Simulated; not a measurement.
## SiC$_{8}$: single-point calculation

SiC$_{8}$ (slab, 9 atoms in the cell), computed with DFT, PBE, dispersion d3bj, plane waves, PAW, PAW set soft_1, spin-polarised.

The structure derives from an entry of the Crystallography Open Database. Figures and captions count atoms from 1; the log counts them from 0 in places.

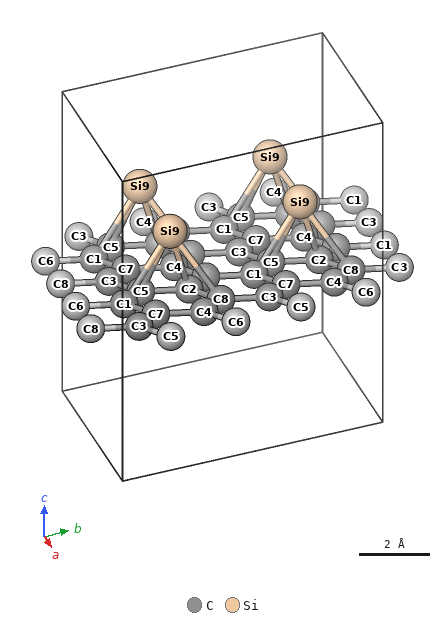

Figure 1. The structure (ball-and-stick view of the 2 × 2 repeat of the cell, with the vacuum cut short, seen slightly off an axis; neighbours outside the cell are drawn fainter; atoms are numbered from 1 in the order of the input).

Results in brief

```csv
quantity,value
outcome,converged
electrons treated,36
free energy,−2640.2526 eV
Fermi energy,−0.408 eV
gap on the k-point mesh,0.25 eV
net moment of the cell,0.00 μB
integrated absolute moment,0.00 μB
largest force (length of the vector),1.163 eV/Å
hardware,"1 thread of Arm Neoverse V1, 24 GiB of memory available, shared host"
wall time,55 s
peak memory,0.54 GiB
```

Settings chosen away from the usual ones: scf.occupations.width set to 0.01 (from 0.1); scf.mixing.preconditioner set to ldos; basis.ecutwfc removed. The program warns: some starting moments were not kept.

Input
```yaml
crystal:
  lattice:
    - [4.9313048819, 0.0, 0.0]
    - [-2.4656524409, 4.2706353015, 0.0]
    - [0.0, 0.0, 15.5000331942]
  atoms:
    - { symbol: C, position: [0.3333333333, 0.1666666667, 0.2580650342] }
    - { symbol: C, position: [0.3333333334, 0.6666666667, 0.2580650342] }
    - { symbol: C, position: [0.8333333334, 0.1666666667, 0.2580650342] }
    - { symbol: C, position: [0.8333333333, 0.6666666667, 0.2580650342] }
    - { symbol: C, position: [0.1666666667, 0.3333333333, 0.2580650342] }
    - { symbol: C, position: [0.1666666667, 0.8333333333, 0.2580650342] }
    - { symbol: C, position: [0.6666666667, 0.3333333333, 0.2580650342] }
    - { symbol: C, position: [0.6666666667, 0.8333333333, 0.2580650342] }
    - { symbol: Si, position: [0.4166666667, 0.5, 0.3870088364], spin: 2.0 }
kpoints:
  mp_grid: { grid: [6, 6, 1] }
hamiltonian:
  xc: pbe
  pseudopotentials: { kind: paw, paw: { folder: soft_1 } }
  dispersion: d3bj
scf:
  occupations: { method: gaussian, width: 0.01 }
  mixing: { preconditioner: ldos }
output:
  forces: true
  eigenvalues: true
magnetization:
  spin_polarized: true
efield:
  axis: 3
  dipole_correction: true
  ramp_width: 0.04
```

Launch command:
```bash
dft run input.yaml --threads 1 --pin off --max-ram 3072MiB --backend cpu --events-out ev --progress --plain --runs-dir out
```

The program's output
```
Engine: dft, aarch64-unknown-linux-gnu
Pseudopotentials: kind: paw
Pseudopotential: C, paw, valence charge 4, recommended cutoff 420 eV (normal), [file]
Pseudopotential: Si, paw, valence charge 4, recommended cutoff 420 eV (normal), [file]
Functional definition: PBE
  parameter kappa = 0.804
  parameter beta = 0.06672455060314922
  exchange = pbe_x(kappa = kappa, mu = beta*pi^2/3)
  correlation = pbe_c(beta = beta)
Crystal: 9 atoms, lattice volume = 326.428 Å³
Basis set: ecut = 420 eV, 6429 PW (Γ), exchange–correlation on 72×72×216 points (8 copies of the dense FFT grid, shifted against one another)
Bands: 28, of which v1, the nominal top of the filled ones, is band 18 counted from 1 (17 counted from 0)
Symmetry: 2 space group operations
k-points: 13 of 36 (time reversal used)
Non-local potential: C, projectors of the file, l = 0: 2, l = 1: 2, l = 2: 1
Non-local potential: Si, projectors of the file, l = 0: 2, l = 1: 2, l = 2: 1
PAW form: soft (Blöchl's): semilocal exchange-correlation on the pseudo side does not see the compensation charge
PAW one-centre angular grid: C, 110 points (default); XC on 64 Gauss nodes
PAW one-centre angular grid: Si, 110 points (default); XC on 64 Gauss nodes
Initial density: superposition of atomic densities (neutral atoms: chi_scale 0, normalization atom)
Starting moments: Σ|m| = 2 μB on 1 of 9 sites
Initial wavefunctions: pseudopotential atomic-orbital guess
Functional: x = pbe(κ = 0.804, μ = 0.2195149727645171), c = pbe(β = 0.06672455060314922)
spin=Collinear: LDOS preconditioning applied to the charge; magnetization (m = ρ↑ − ρ↓) channel mixes plain (no charge-response kernel on spin).
SCF iter   1: F=—  HF=-2646.720451 eV  |F-HF|=—  |Δ(HF+E_count)|=         —  Δρ=3.57e-2 (↑3.57e-2 ↓3.18e-2)  dr2=2.46e1  dr2_m=3.43e-1  M=0.056 μB ∫|m|=0.256 μB  β_m=0.30  ethr=3.10e-3  p=-0.000 e·Å  D=-2.48e-7 V/Å  ΔV_dip=0.00 eV  dr2_dipole=1.93e0  V_vac-E_F(+/−)=6.68/6.68 eV  ⟨swp⟩=9.2  Hψ=4625  notcnv=0
efield: sawtooth ramp at fractional position 0.8025 (placed from the atoms, in the widest stretch of the axis that holds none; the zero of the levels goes with the place), width 0.0400; the density the first Hamiltonian is built on has a dipole p = -0.000 e·Å; the dipole correction subtracts the counter field D = -2.48e-7 V/Å, which shifts the + side's vacuum level by +0.00 eV against the − side's; the planar-averaged density in the ramp window peaks in size at 6.3e-7 e/Å³
SCF iter   2: F=—  HF=-2641.541155 eV  |F-HF|=—  |Δ(HF+E_count)|=    5.18e0  Δρ=2.03e-2 (↑2.03e-2 ↓1.93e-2)  dr2=5.22e0  dr2_m=1.01e-1  M=0.389 μB ∫|m|=0.587 μB  β_m=0.30  ethr=3.10e-3  p=0.233 e·Å  D=1.29e-1 V/Å  ΔV_dip=-2.00 eV  dr2_dipole=5.18e-2  V_vac-E_F(+/−)=3.79/5.80 eV  ⟨swp⟩=4.0  Hψ=1710  notcnv=0  defer=138
SCF iter   3: F=—  HF=-2640.725005 eV  |F-HF|=—  |Δ(HF+E_count)|=   8.16e-1  Δρ=1.14e-2 (↑9.54e-3 ↓1.14e-2)  dr2=4.40e0  dr2_m=4.83e-2  M=0.369 μB ∫|m|=0.617 μB  β_m=0.30  ethr=3.10e-3  p=0.347 e·Å  D=1.92e-1 V/Å  ΔV_dip=-2.98 eV  dr2_dipole=1.41e0  V_vac-E_F(+/−)=2.58/5.56 eV  ⟨swp⟩=4.0  Hψ=1769  notcnv=0  defer=121
SCF iter   4: F=—  HF=-2640.913619 eV  |F-HF|=—  |Δ(HF+E_count)|=   1.89e-1  Δρ=1.24e-2 (↑1.24e-2 ↓9.84e-3)  dr2=4.12e0  dr2_m=3.96e-2  M=0.389 μB ∫|m|=0.427 μB  β_m=0.30  ethr=3.10e-3  p=0.029 e·Å  D=1.62e-2 V/Å  ΔV_dip=-0.25 eV  dr2_dipole=4.76e-1  V_vac-E_F(+/−)=4.41/4.67 eV  ⟨swp⟩=4.5  Hψ=1552  notcnv=0  defer=136
SCF iter   5: F=—  HF=-2640.315470 eV  |F-HF|=—  |Δ(HF+E_count)|=   5.98e-1  Δρ=6.51e-3 (↑4.16e-3 ↓6.51e-3)  dr2=1.47e0  dr2_m=3.41e-2  M=0.000 μB ∫|m|=0.362 μB  β_m=0.30  ethr=3.10e-3  p=0.163 e·Å  D=9.03e-2 V/Å  ΔV_dip=-1.40 eV  dr2_dipole=4.26e-1  V_vac-E_F(+/−)=3.02/4.42 eV  ⟨swp⟩=3.5  Hψ=1701  notcnv=0  defer=106
SCF iter   6: F=—  HF=-2640.229668 eV  |F-HF|=—  |Δ(HF+E_count)|=   8.58e-2  Δρ=3.60e-3 (↑3.60e-3 ↓2.65e-3)  dr2=3.39e-1  dr2_m=1.33e-2  M=0.111 μB ∫|m|=0.330 μB  β_m=0.30  ethr=3.10e-3  p=-0.019 e·Å  D=-1.06e-2 V/Å  ΔV_dip=0.16 eV  dr2_dipole=7.31e-2  V_vac-E_F(+/−)=3.67/3.50 eV  ⟨swp⟩=3.0  Hψ=1154  notcnv=0  defer=112
SCF iter   7: F=—  HF=-2640.215859 eV  |F-HF|=—  |Δ(HF+E_count)|=   1.38e-2  Δρ=2.25e-3 (↑1.87e-3 ↓2.25e-3)  dr2=6.06e-3  dr2_m=1.17e-2  M=0.000 μB ∫|m|=0.263 μB  β_m=0.30  ethr=9.42e-4  p=0.020 e·Å  D=1.09e-2 V/Å  ΔV_dip=-0.17 eV  dr2_dipole=1.17e-3  V_vac-E_F(+/−)=3.46/3.63 eV  ⟨swp⟩=2.4  Hψ=897  notcnv=0  defer=113
SCF iter   8: F=—  HF=-2640.231930 eV  |F-HF|=—  |Δ(HF+E_count)|=   1.61e-2  Δρ=1.74e-3 (↑1.74e-3 ↓1.46e-3)  dr2=1.27e-2  dr2_m=6.88e-3  M=0.000 μB ∫|m|=0.217 μB  β_m=0.30  ethr=1.68e-5  p=-0.004 e·Å  D=-2.15e-3 V/Å  ΔV_dip=0.03 eV  dr2_dipole=2.74e-3  V_vac-E_F(+/−)=3.56/3.53 eV  ⟨swp⟩=3.6  Hψ=1470  notcnv=0  defer=113
SCF iter   9: F=—  HF=-2640.239198 eV  |F-HF|=—  |Δ(HF+E_count)|=   7.27e-3  Δρ=1.17e-3 (↑1.17e-3 ↓1.17e-3)  dr2=1.47e-4  dr2_m=4.09e-3  M=0.000 μB ∫|m|=0.184 μB  β_m=0.30  ethr=1.68e-5  p=0.000 e·Å  D=1.66e-4 V/Å  ΔV_dip=-0.00 eV  dr2_dipole=1.77e-5  V_vac-E_F(+/−)=3.53/3.54 eV  ⟨swp⟩=3.3  Hψ=989  notcnv=0  defer=113
Mixer restart at iter 9: flushing history
spin-set hold released at iteration 9 (site moments contracting): the magnetisation degrees of freedom join the quasi-Newton model from the next iteration; the mixer history was flushed
SCF iter  10: F=—  HF=-2640.243910 eV  |F-HF|=—  |Δ(HF+E_count)|=   4.71e-3  Δρ=9.32e-4 (↑9.16e-4 ↓9.32e-4)  dr2=4.40e-5  dr2_m=2.54e-3  M=0.000 μB ∫|m|=0.154 μB  β_m=0.63  ethr=4.08e-7  p=0.001 e·Å  D=4.83e-4 V/Å  ΔV_dip=-0.01 eV  dr2_dipole=1.53e-6  V_vac-E_F(+/−)=3.54/3.55 eV  ⟨swp⟩=2.5  Hψ=1247  notcnv=0  defer=113
SCF iter  11: F=—  HF=-2640.252054 eV  |F-HF|=—  |Δ(HF+E_count)|=   8.14e-3  Δρ=2.69e-4 (↑2.69e-4 ↓2.14e-4)  dr2=1.48e-4  dr2_m=1.68e-4  M=0.000 μB ∫|m|=0.048 μB  β_m=0.79  ethr=1.22e-7  p=0.001 e·Å  D=5.06e-4 V/Å  ΔV_dip=-0.01 eV  dr2_dipole=3.14e-5  V_vac-E_F(+/−)=3.57/3.58 eV  ⟨swp⟩=4.0  Hψ=2083  notcnv=0  defer=113
SCF iter  12: F=—  HF=-2640.252496 eV  |F-HF|=—  |Δ(HF+E_count)|=   4.42e-4  Δρ=1.23e-4 (↑1.05e-4 ↓1.23e-4)  dr2=3.47e-5  dr2_m=3.76e-5  M=0.000 μB ∫|m|=0.022 μB  β_m=0.89  ethr=1.22e-7  p=0.002 e·Å  D=1.32e-3 V/Å  ΔV_dip=-0.02 eV  dr2_dipole=9.08e-6  V_vac-E_F(+/−)=3.57/3.59 eV  ⟨swp⟩=3.6  Hψ=1684  notcnv=0  defer=113
SCF iter  13: F=—  HF=-2640.252589 eV  |F-HF|=—  |Δ(HF+E_count)|=   9.34e-5  Δρ=4.77e-5 (↑3.84e-5 ↓4.77e-5)  dr2=1.06e-5  dr2_m=3.89e-6  M=0.000 μB ∫|m|=0.008 μB  β_m=0.82  ethr=9.63e-8  p=0.002 e·Å  D=8.83e-4 V/Å  ΔV_dip=-0.01 eV  dr2_dipole=5.49e-8  V_vac-E_F(+/−)=3.58/3.59 eV  ⟨swp⟩=3.1  Hψ=1280  notcnv=0  defer=113
SCF iter  14: F=—  HF=-2640.252604 eV  |F-HF|=—  |Δ(HF+E_count)|=   1.46e-5  Δρ=1.72e-5 (↑1.64e-5 ↓1.72e-5)  dr2=1.53e-6  dr2_m=6.91e-7  M=0.000 μB ∫|m|=0.004 μB  β_m=0.91  ethr=2.94e-8  p=0.002 e·Å  D=9.88e-4 V/Å  ΔV_dip=-0.02 eV  dr2_dipole=2.16e-7  V_vac-E_F(+/−)=3.58/3.59 eV  ⟨swp⟩=2.8  Hψ=1325  notcnv=0  defer=113
SCF iter  15: F=—  HF=-2640.252608 eV  |F-HF|=—  |Δ(HF+E_count)|=   3.68e-6  Δρ=8.21e-6 (↑8.21e-6 ↓7.17e-6)  dr2=3.13e-7  dr2_m=1.35e-7  M=0.000 μB ∫|m|=0.002 μB  β_m=0.90  ethr=4.25e-9  p=0.002 e·Å  D=9.64e-4 V/Å  ΔV_dip=-0.01 eV  dr2_dipole=3.82e-9  V_vac-E_F(+/−)=3.58/3.59 eV  ⟨swp⟩=3.4  Hψ=1392  notcnv=0  defer=113
SCF iter  16: F=—  HF=-2640.252608 eV  |F-HF|=—  |Δ(HF+E_count)|=   7.03e-7  Δρ=3.97e-6 (↑3.35e-6 ↓3.97e-6)  dr2=4.94e-8  dr2_m=3.44e-8  M=0.000 μB ∫|m|=0.001 μB  β_m=0.95  ethr=2.78e-10  p=0.002 e·Å  D=9.55e-4 V/Å  ΔV_dip=-0.01 eV  dr2_dipole=1.32e-9  V_vac-E_F(+/−)=3.58/3.59 eV  ⟨swp⟩=21.0  Hψ=5776  notcnv=0
SCF iter  17: F=—  HF=-2640.252608 eV  |F-HF|=—  |Δ(HF+E_count)|=   2.04e-7  Δρ=1.50e-6 (↑1.50e-6 ↓1.25e-6)  dr2=7.10e-9  dr2_m=4.61e-9  M=0.000 μB ∫|m|=0.000 μB  β_m=0.97  ethr=1.37e-10  p=0.002 e·Å  D=9.59e-4 V/Å  ΔV_dip=-0.01 eV  dr2_dipole=4.60e-12  V_vac-E_F(+/−)=3.58/3.59 eV  ⟨swp⟩=8.5  Hψ=3366  notcnv=0
SCF iter  18: F=—  HF=-2640.252608 eV  |F-HF|=—  |Δ(HF+E_count)|=   2.84e-8  Δρ=4.13e-7 (↑3.62e-7 ↓4.13e-7)  dr2=9.10e-10  dr2_m=3.19e-10  M=0.000 μB ∫|m|=0.000 μB  β_m=0.92  ethr=1.97e-11  p=0.002 e·Å  D=9.62e-4 V/Å  ΔV_dip=-0.01 eV  dr2_dipole=4.66e-11  V_vac-E_F(+/−)=3.58/3.59 eV  ⟨swp⟩=5.2  Hψ=2648  notcnv=0
SCF iter  19: F=—  HF=-2640.252608 eV  |F-HF|=—  |Δ(HF+E_count)|=   1.59e-9  Δρ=1.39e-7 (↑1.39e-7 ↓1.37e-7)  dr2=8.31e-11  dr2_m=4.61e-11  M=0.000 μB ∫|m|=0.000 μB  β_m=0.96  ethr=2.53e-12  p=0.002 e·Å  D=9.60e-4 V/Å  ΔV_dip=-0.01 eV  dr2_dipole=2.11e-12  V_vac-E_F(+/−)=3.58/3.59 eV  ⟨swp⟩=4.2  Hψ=2114  notcnv=0
SCF iter  20: F=-2640.252608 eV  HF=-2640.252608 eV  |F-HF|=1.32e-11  |Δ(HF+E_count)|=  1.94e-10  Δρ=5.69e-8 (↑5.69e-8 ↓5.65e-8)  dr2=3.77e-11  dr2_m=3.33e-12  M=0.000 μB ∫|m|=0.000 μB  ethr=1.00e-12  p=0.002 e·Å  D=9.60e-4 V/Å  ΔV_dip=-0.01 eV  dr2_dipole=2.59e-12  V_vac-E_F(+/−)=3.58/3.59 eV  ⟨swp⟩=3.9  Hψ=1769  notcnv=0
SCF 1 converged in 20 iterations: F = -2640.252608 eV  dr2 = 3.77e-11
  greatest PAW one-centre occupation: 0.749 electrons in one spin orbital (limit 2), on the Si atom at site 8 (counted from 0), in its partial waves of l = 0
```

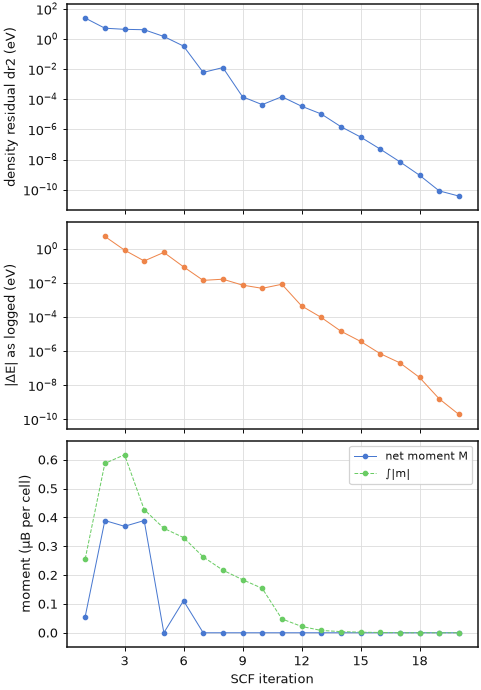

Figure 2. Convergence of the self-consistent field: density residual dr2, size of the energy change and magnetic moment against the SCF iteration. The residual falls unevenly and jumps up by a factor of two or more 2 times on the way down. The net moment goes from 0.1 to 0.0 μB per cell, and ∫|m| falls to zero.

```
WARN: the starting moments were not kept: the SCF closed with an absolute magnetisation of 5.5e-6 μB, where they sum to 2 μB in size (1 site). That is at most 0.1 of that sum. Measured as dr2_m measures the in/out step, that magnetisation stands 2.8e-12 eV from none, at or under the dr2_threshold of 1.0e-7 eV: it is no larger than a step whose dr2_m would equal this threshold. The system may hold no moment; this SCF shows only that its start led to no more than that. To try another start: raise the starting moments (crystal.atoms[].spin, magnetization.per_species, magnetization.initial_magnetization, or on a non-collinear deck that types none of these the spinor_matrix: blocks that start its atoms; where the total moment is fixed, keep their sum and leave initial_magnetization as it is; typed ones take the place of any that the run laid by itself, positive ones on a crystal's lanthanoids without a Hubbard term where scf.initial_density.shell_occupations: [] is typed) or, if the notice of its spin-set hold's release reads "site moments contracting" or "site moments show no strong build", lengthen the hold (scf.mixing.spin_hold: { on: { confirm: 4 } }). Each may lead to a state that holds a moment. A second SCF, from the converged charge density, with the starting moments and any scf.initial_density.shell_occupations laid on it anew, would have followed, and was not run: the deck does not ask for one (magnetization.retry_lost_moments is false, the default). To let it run, set magnetization.retry_lost_moments: true and run the deck again, where that key's refused combinations let it; where memory then withholds it, that run's warning says so.
SCF converged after 20 iterations
Magnetization: 0.0000 μB (18.0000 up, 18.0000 down)
Absolute magnetization: 0.0000 μB (∫|ρ↑−ρ↓|, with the PAW one-centre terms)
Spin contamination: 0.0000 ħ² per cell (⟨S²⟩ above its minimum at these occupations)
Per-site moments (μB) at R_I (Å): [(6.717293333254198e-8, 0.5872123538127076), (-6.395980495504295e-8, 0.587212353812708), (-4.530333226173697e-8, 0.5872123539007899), (5.632976794310842e-8, 0.5872123539007895), (-6.39598049553617e-8, 0.5872123538127076), (-4.5303332259969015e-8, 0.5872123539007899), (5.632976795395433e-8, 0.58721235390079), (6.717293333515836e-8, 0.587212353812708), (-8.036919102056125e-8, 0.9385302797791195)]
Free energy (F): -2640.252608 eV
Harris-Foulkes:  -2640.252608 eV  (|F-HF|=1.32e-11)
Internal energy: -2640.252608 eV  (E = F + TS)
E sigma→0 (E₀):  -2640.252608 eV
Fermi energy:    -0.408064 eV
Dipole field:    D = 0.000961 V/Å  (p = 0.001734 e·Å, saw-weighted, corrected)
Work function:   Φ+ = 3.5771 eV   Φ− = 3.5920 eV
Levels:          The Fermi level and band energies are counted from a zero that moves with the ramp; work functions are not
--- Per-component energies (eV) ---
  E_band       = -357.264400
  E_kinetic    = 749.634862
  E_local      = -10935.819825  (includes V_loc(G=0)·N_el)
  E_nonlocal   = 210.488186
  E_hartree    = 5095.516986
  E_xc         = -431.475743
  E_vxc        = -509.302807  (∫ρ·V_xc dr)
  E_paw        = -1311.296914  (= ΣΔE_a)
  E_vpaw       = -63.325690  (= ΣTr[D̂ρ^β])
  E_aug_tail   = 0.000180  (compensation charges beyond the density's cutoff)
  E_efield     = 0.000001  (sawtooth field / dipole correction)
  E_vefield    = 0.026904  (∫n·V_field dr)
  E_ewald      = 3983.664121
  E_disp       = -0.964463  (pairwise vdW)
  E_smearing   = -0.000000  (= −TS)
  E_closure    = -0.000000  (closes the sum)
  Σ components = -2640.252608   (vs F -2640.252608, Δ=0.00e0)
--- Forces (eV/Å), atoms counted from 1 ---
  atom   1  C      0.19014608    -0.42708294     0.22989055
  atom   2  C     -0.04080389     0.19009701     0.46198241
  atom   3  C     -1.02247814     0.08466331    -0.54718795
  atom   4  C      0.98794520     0.53877346    -0.15400793
  atom   5  C     -0.04080389    -0.19009701     0.46198241
  atom   6  C     -1.02247814    -0.08466331    -0.54718795
  atom   7  C      0.98794520    -0.53877346    -0.15400793
  atom   8  C      0.19014608     0.42708294     0.22989055
  atom   9  Si    -0.22961843     0.00000000     0.01863553
  max |Σ_I F_I| component: 1.03e-5 eV/Å
--- Band table (eV; the first three rows and the last of 26) ---
  k-point 0 ↑: bands = ["-21.0792", "-15.9914", "-15.9063", "-15.3713", "-14.9625", "-14.6004", "-14.5834", "-10.2061", "-7.9354", "-7.7617", "-7.7607", "-6.0819", "-4.6970", "-4.6365", "-4.3790", "-4.3749", "-3.4720", "-1.1460", "-0.2832", "-0.2465", "1.3542", "1.4189", "1.9363", "2.5780", "3.7238", "3.9511", "5.0759", "5.6701"]
  k-point 1 ↑: bands = ["-20.9170", "-17.0977", "-16.2642", "-15.9838", "-14.1386", "-13.9907", "-13.1519", "-10.0489", "-8.3857", "-8.2580", "-7.6400", "-6.2697", "-5.1253", "-4.9859", "-4.7499", "-4.6534", "-3.7667", "-0.7933", "-0.1439", "0.7037", "0.9317", "1.4217", "2.1211", "2.8531", "3.8462", "4.2966", "5.4360", "5.8755"]
  k-point 2 ↑: bands = ["-20.4375", "-18.4580", "-16.6607", "-16.4529", "-12.9136", "-12.8248", "-11.0767", "-9.7818", "-9.4996", "-9.3038", "-7.1760", "-7.0366", "-6.6734", "-5.5391", "-5.3562", "-4.8388", "-3.9943", "-0.5795", "0.3021", "0.8435", "1.2099", "1.9260", "3.2815", "3.5334", "4.1406", "4.8477", "5.3974", "5.9144"]
  k-point 12 ↓: bands = ["-19.9861", "-18.9084", "-17.9252", "-15.2711", "-13.4305", "-11.1801", "-10.9262", "-9.9414", "-9.3369", "-8.8419", "-7.8272", "-7.3529", "-7.2112", "-6.4397", "-6.0656", "-4.9808", "-3.2151", "-0.9599", "-0.0298", "0.5697", "1.8226", "2.8404", "4.1514", "4.2180", "4.4865", "5.2446", "5.5621", "5.6160"]
```

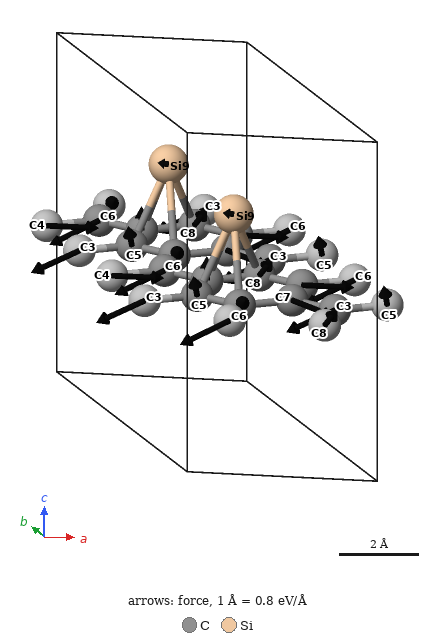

Figure 3. Forces on the atoms as black arrows (ball-and-stick view of the 1 × 2 repeat of the cell, with the vacuum cut short, seen slightly off an axis; neighbours outside the cell are drawn fainter; atoms are numbered from 1 in the order of the input). The largest act on C3, C6 (1.16 eV/Å); C4, C7 (1.14 eV/Å); C1, C8 (0.52 eV/Å); C2, C5 (0.50 eV/Å). The geometry is not a stationary point of this energy.

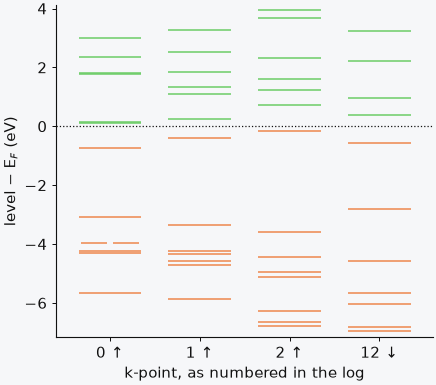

Figure 4. Kohn–Sham levels near the Fermi level (dotted) at the few k-points that the log prints; levels within 0.02 eV of each other stand side by side. Among these points the highest filled and lowest empty levels are 0.30 eV apart; the gap on the full mesh, 0.25 eV, has an edge at a point that isn't printed.
